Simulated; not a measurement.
# NbN: a phonon dispersion with imaginary modes

NbN, cubic, space group Fm3̄m (No. 225), with a = 4.355 Å. Frequencies computed with LDA by linear response on a 4 × 4 × 4 mesh of wavevectors (a plane-wave cutoff of 420 eV and 20 × 20 × 20 k-points), at the computed lattice constants.

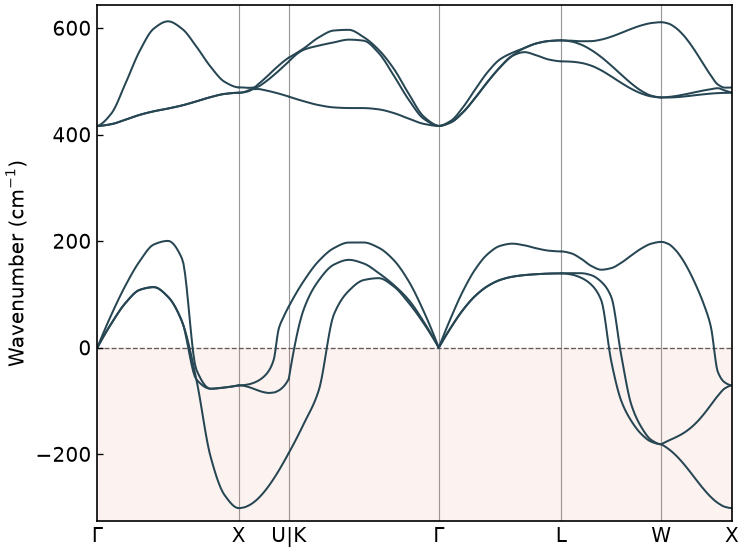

Imaginary frequencies are drawn below zero, as usual. Three branches dip below zero; the softest mode has 301i cm⁻¹, at X. In the harmonic approximation the energy therefore falls when the atoms are displaced along that mode, so this structure of NbN isn't a minimum of the energy with LDA. In it Nb has 74 % of the kinetic energy. Interpolated over the whole Brillouin zone, roughly 14 % of the modes are imaginary. Vibrations at finite temperature, which this calculation leaves out, can still hold such a structure together.

Measured cost: 7.7 min on 4 threads of Intel Xeon Platinum 8488C (Sapphire Rapids), shared host (DFPT phonons, LDA, NbN, 2 atoms, k-mesh 20×20×20, cutoff 420 eV, q-mesh 4×4×4).
